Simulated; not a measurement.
System: EuCu2Sb2, space group P4/nmm.

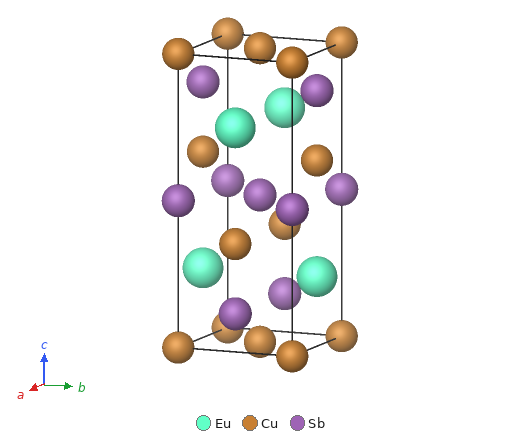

The structure (europium green, copper orange, antimony purple). Some periodic images of atoms are drawn too.

The structure is tetragonal, space group P4/nmm (No. 129). The conventional cell has a = 4.488 Å, b = 4.488 Å, c = 10.778 Å, α = 90.00°, β = 90.00°, γ = 90.00°. Eu has 8 Sb at 3.38 to 3.61 Å and 8 Cu at 3.40 to 3.47 Å nearest. Nearest to Cu lie 4 Sb at 2.64 Å and 4 Cu at 3.17 Å and 4 Eu at 3.40 Å. Nearest to Cu lie 5 Sb at 2.56 to 2.66 Å and 4 Eu at 3.47 Å. Nearest to Sb lie 4 Cu at 2.66 Å and 4 Sb at 3.17 Å and 4 Eu at 3.61 Å. Sb has 5 Cu at 2.56 to 2.64 Å and 4 Eu at 3.38 Å nearest. Farther neighbours are not listed.

```yaml
crystal:
  lattice:
    - [4.48760, 0.00000, 0.00000]
    - [0.00000, 4.48760, 0.00000]
    - [0.00000, 0.00000, 10.77790]
  atoms:
    - { symbol: Eu, position: [0.50000, 0.00000, 0.23706] }
    - { symbol: Eu, position: [0.00000, 0.50000, 0.76294] }
    - { symbol: Cu, position: [0.00000, 0.00000, 0.00000] }
    - { symbol: Cu, position: [0.50000, 0.50000, 0.00000] }
    - { symbol: Cu, position: [0.50000, 0.00000, 0.63266] }
    - { symbol: Cu, position: [0.00000, 0.50000, 0.36734] }
    - { symbol: Sb, position: [0.00000, 0.00000, 0.50000] }
    - { symbol: Sb, position: [0.50000, 0.50000, 0.50000] }
    - { symbol: Sb, position: [0.50000, 0.00000, 0.87028] }
    - { symbol: Sb, position: [0.00000, 0.50000, 0.12972] }
```

Method: PBEsol with U = 6 eV on Eu f; plane-wave spin-polarised DFT, collinear, default PAW files, exchange couplings from one run's states. Run with cutoff 420 eV, 8×8×4 k-mesh, Fermi-Dirac occupations, smearing width 0.15 eV, search for lower states off, 8×8×4 mesh for the sums, bands up to c255, PAW set soft 2, starting moments 7 -7 0 0 0 0 0 0 0 0 μB. Functional: PBEsol with U = 6 eV on Eu f. Couplings at constrained moments. Couplings of f moments are uncertain: rigid ones can be several times the constrained ones, and both can miss. The cell is a database entry; whether it is the phase that this substance takes at low temperature was not checked, so the results belong to this structure alone. Left out of this account: 3 Monte Carlo runs that failed a check (kept pairs that miss the full mean field or do not join the spins in all directions, a cold end out of equilibrium, or a doubtful anisotropy). The program's own search for lower states was off in the run that this rests on.

Adiabatic magnons with no anisotropy gap and no damping.

Q: Predict the magnon branches.

Without anisotropy a common turn of all spins costs nothing, so the lowest branch starts at zero at Γ. It rises linearly in q, as in an antiferromagnet. The highest branch reaches 1.25 meV on this path, at M. No branch goes negative on this path.

Magnon branches along the path, in meV:

| point | branch 1 | branch 2 |
| --- | --- | --- |
| Γ | 0.0 | 0.0 |
| X | 0.6 | 0.6 |
| M | 1.3 | 1.3 |
| Γ | 0.0 | 0.0 |
| Z | 0.4 | 0.4 |
| R | 0.6 | 0.6 |
| A | 1.3 | 1.3 |

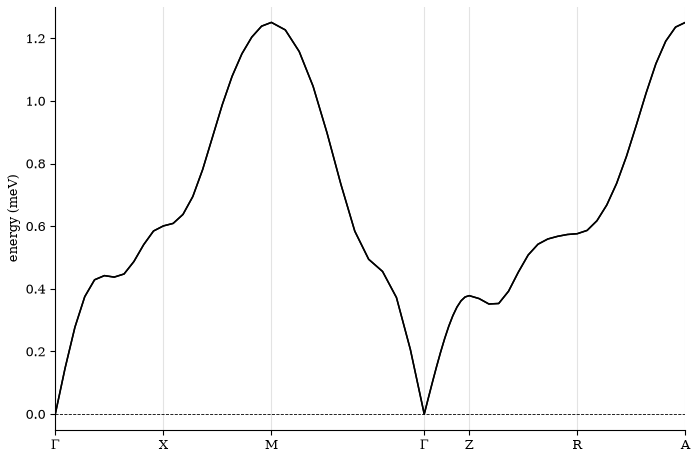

Magnon branches along the path.

Run time: 15 min on 8 threads of Intel Xeon Platinum 8559C (Emerald Rapids), shared host (SCF, exchange couplings and bands, from a saved state, PBEsol+U, spin-polarised, EuCu2Sb2, 10 atoms, k-mesh 8×8×4, cutoff 420 eV). The earlier runs whose files it reads are not counted.

[Logs and program files are shortened in this print: banners, set-up blocks, solver, clock and traceback lines can be left out without a mark of their own.]

[Logs are printed without paths, hosts, clocks, repeated set-up lines and the standing remarks that a program may print on its own settings, such as how far it seeks lower states.]

[Hosts, paths, dates, database ids (printed as entryN), source tags and the programs' standing remarks are cut or masked in the printed files.]

[Where a cell is said to come from a database of computed structures, the database is the Materials Project.]
